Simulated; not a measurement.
# As on the F site in CaF₂: how the atoms around it move

As on the F site in CaF₂, a crystal with space group Fm3̄m: neutral, in a supercell of 81 atoms whose total spin moment was set to 2 μB. The atoms were relaxed with PBEsol.

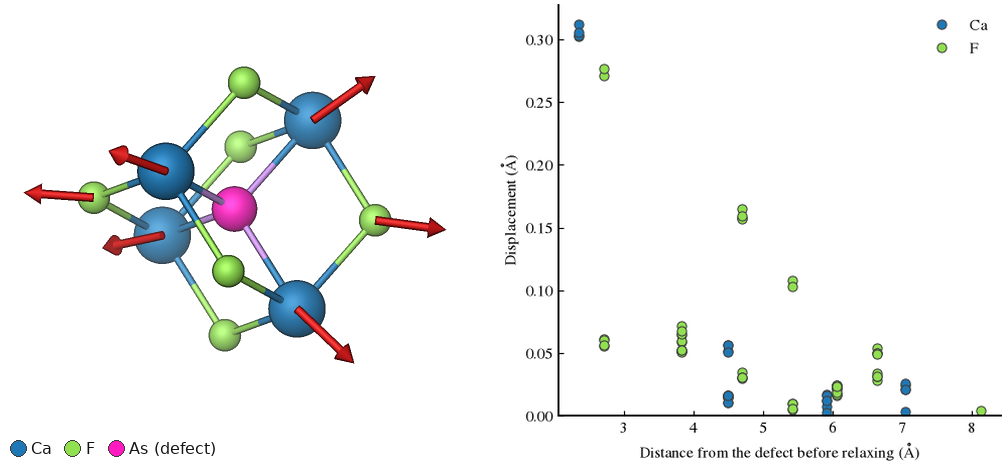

Left: the surroundings of the defect before relaxing, with arrows 5 times as long as the displacements. Right: how far each other atom moves.

The nearest neighbours of the As atom are four Ca. Their distance from it grows from 2.35 to 2.65 Å on average. One F from farther out comes as near as that, 2.76 Å away. The largest displacement of another atom is 0.31 Å; beyond 5.7 Å, half the shortest distance between a defect and its periodic image, no atom moves by more than 0.06 Å.

Measured cost: 8.4 min on 4 threads of Arm Neoverse V1, shared host (relaxation of atoms, PBEsol, spin-polarised, Ca27AsF53, 81 atoms, k-mesh 1×1×1, cutoff 420 eV).
